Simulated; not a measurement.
# Which axis? Three views of EuMn₂As₂

EuMn₂As₂ in the trigonal space group P3̄m1; a = 3.851 Å and c = 6.873 Å. This is the relaxed structure, by LDA.

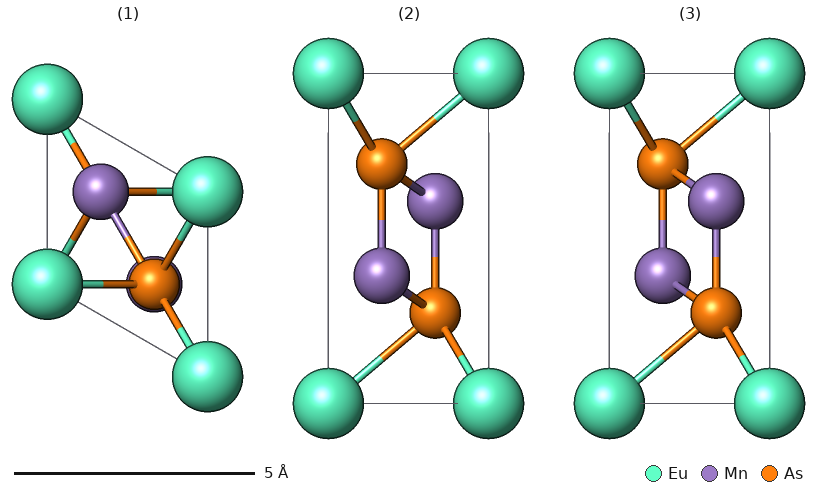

## Read from the plot

1. Which panel looks down c?

## Answers

1. Panel (1). Down c the outline of a hexagonal cell is a rhombus with angles of 60° and 120°, 3.85 Å on a side. The other two show rectangles of 3.33 by 6.87 Å, since a and b make an angle of 120° and so one of them is seen foreshortened.

Atoms that lie behind one another merge in such a view: the 12 balls drawn show at 8 places down a, 8 places down b and 6 places down c.

The run (cell relaxation, LDA, spin-polarised, EuMn2As2, 5 atoms, k-mesh 12×12×6, cutoff 420 eV) took 5 min on 4 threads of Arm Neoverse N1, shared host.
